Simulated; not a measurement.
**AlP₂H (triplet): inputs that go wrong at a displaced geometry (v1)**

3 inputs are run for AlP₂H (triplet) as typed; the log has to tell whether the result can be used and what must change.

The runs use an electronic-structure code, Gaussian basis; the settings change from run to run.

28 further runs of the same task are left out: 4 for a known fault of the program, 7 that didn't finish, 17 set aside as unsound or not needed.

## (1) The geometry

The geometry is a PBE0/def2-TZVP stationary point (not a proven minimum) with its atoms shifted at random (size 0.040 Å).

4 atoms, charge 0, spin multiplicity 3.

Atoms are counted from 1 here; the program's logs count them from 0.

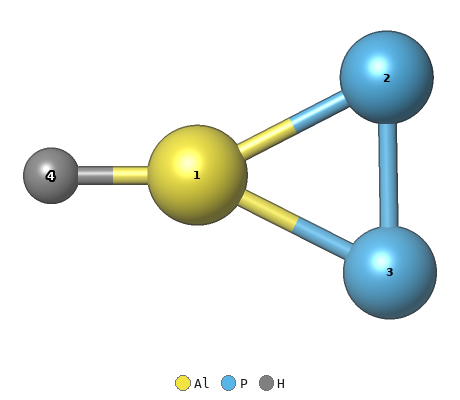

The geometry (aluminium yellow, phosphorus blue, hydrogen grey); atoms are numbered from 1 in the order of the file.

## (2) Try 1

in.yaml

```yaml
crystal:
  periodic: [false, false, false]
  atoms:
    - {symbol: Al, position_ang: [-0.015321, -0.009086, 1.375252]}
    - {symbol: P, position_ang: [-0.016154, 1.039525, -0.625212]}
    - {symbol: P, position_ang: [0.031810, -1.030676, -0.667823]}
    - {symbol: H, position_ang: [-0.070967, -0.028731, 2.920526]}
basis:
  gaussian: {orbitals: STO-3G, fitting: {mean_field: def2-universal-jkfit}}
magnetization: {spin_polarized: false, initial_magnetization: 2}
correlation: {method: sc_nevpt2, electrons: all, active_space: {window: {electrons: 4, orbitals: 4}, places: [1, 2]}}
```

Launch:

```sh
$ dft run in.yaml --threads 1 --pin off --events-out ev --progress --plain --max-ram 2393MiB
```

Log:

```text
Error: invalid value for `correlation.active_space`: name one of window, places and ras
```

Run time: 0.03 s. Hardware: 1 thread of Arm Neoverse V2, shared host.

Diagnosis: The run was refused. The active space is defined twice. Cure: keep one definition.

## (3) Try 2

in.yaml

```yaml
crystal:
  periodic: [false, false, false]
  atoms:
    - {symbol: Al, position_ang: [-0.015321, -0.009086, 1.375252]}
    - {symbol: P, position_ang: [-0.016154, 1.039525, -0.625212]}
    - {symbol: P, position_ang: [0.031810, -1.030676, -0.667823]}
    - {symbol: H, position_ang: [-0.070967, -0.028731, 2.920526]}
basis:
  gaussian: {orbitals: def2-mTZVP}
magnetization: {spin_polarized: false, initial_magnetization: 2}
correlation: {method: fic_mrcisd_q, electrons: outside_noble_gas, active_space: {window: {electrons: 2, orbitals: 200}}}
accuracy: high
```

Launched as before.

Log:

```text
Functional definition: HF
  name "HF"
  cite "Fock, Z. Phys. 61, 126 (1930) doi:10.1007/BF01340294"
  parent pbe
  exchange = exact_x
  correlation = 0
1270 factors; integrals over basis functions are off by at most 3.7e-9 eV
mean field evaluation 1: about -25140.0567 eV, gradient 1.3e1 eV
mean field evaluation 2: about -25140.2477 eV, gradient 1.3e1 eV
mean field evaluation 4: about -25141.2085 eV, gradient 1.9e0 eV
mean field evaluation 8: about -25141.2319 eV, gradient 2.0e-3 eV
mean field evaluation 16: about -25140.1040 eV, gradient 5.9e0 eV
mean field evaluation 32: about -25140.9631 eV, gradient 2.6e0 eV
mean field evaluation 64: about -25140.5679 eV, gradient 1.5e0 eV
mean field -25141.23186504 eV, -923.9232297011 hartree, gradient 2.9e-8 eV, S^2 2.000000; 8 other end points of the search recorded, 0 dependent functions left out
reference -25141.23186504 eV, -923.9232297011 hartree; 23, 21 occupied and 46, 48 virtual orbitals, 1270 factors
Error: 2 electrons in 200 orbitals form no window around the highest filled level of the reference
```

Run time: 3.4 s. Hardware: 1 thread of Arm Neoverse V2, shared host.

Diagnosis: The run stopped with an error. The active window can't be built from these electrons and orbitals. Cure: choose counts that fit the spin, the electrons and the basis.

## (4) Try 3

in.yaml

```yaml
crystal:
  periodic: [false, false, false]
  atoms:
    - {symbol: Al, position_ang: [-0.015321, -0.009086, 1.375252]}
    - {symbol: P, position_ang: [-0.016154, 1.039525, -0.625212]}
    - {symbol: P, position_ang: [0.031810, -1.030676, -0.667823]}
    - {symbol: H, position_ang: [-0.070967, -0.028731, 2.920526]}
basis:
  gaussian: {orbitals: cc-pVDZ}
magnetization: {spin_polarized: false, initial_magnetization: 2}
correlation: {active_space: {window: {electrons: 4, orbitals: 4}, states: [{multiplicity: 3, irrep: 12, weights: [1]}]}}
accuracy: high
```

Same command.

Log:

```text
Functional definition: HF
  name "HF"
  cite "Fock, Z. Phys. 61, 126 (1930) doi:10.1007/BF01340294"
  parent pbe
  exchange = exact_x
  correlation = 0
1265 factors; integrals over basis functions are off by at most 3.4e-9 eV
mean field evaluation 1: about -25140.5016 eV, gradient 1.2e1 eV
mean field evaluation 2: about -25140.5102 eV, gradient 1.2e1 eV
mean field evaluation 4: about -25141.3377 eV, gradient 1.9e0 eV
mean field evaluation 8: about -25141.3593 eV, gradient 2.4e-3 eV
mean field evaluation 16: about -25140.7760 eV, gradient 3.9e0 eV
mean field evaluation 32: about -25140.0259 eV, gradient 6.9e0 eV
mean field -25141.35933919 eV, -923.9279142896 hartree, gradient 2.2e-8 eV, S^2 2.000000; 7 other end points of the search recorded, 0 dependent functions left out
reference -25141.35933919 eV, -923.9279142896 hartree; 23, 21 occupied and 36, 38 virtual orbitals, 1265 factors
Error: the irrep 12 is not accepted for these orbitals, which take A, or 1 to 1
```

It took 3.1 s on 1 thread of Arm Neoverse V2, shared host.

Diagnosis: The run stopped with an error. The symmetry label isn't in the molecule's group. Cure: name an irrep that the log lists.

## (5) Summary

```tsv
try	level	ended	cause	time
1	NEVPT2(4,4)/STO-3G	refused	the active space is defined twice	0.03 s
2	MRCISD+Q(2,200)/def2-mTZVP	stopped by an error	the active window can't be built from these electrons and orbitals	3.4 s
3	CASSCF(4,4)/cc-pVDZ	stopped by an error	the symmetry label isn't in the molecule's group	3.1 s
```

1 refused, 2 stopped by an error.
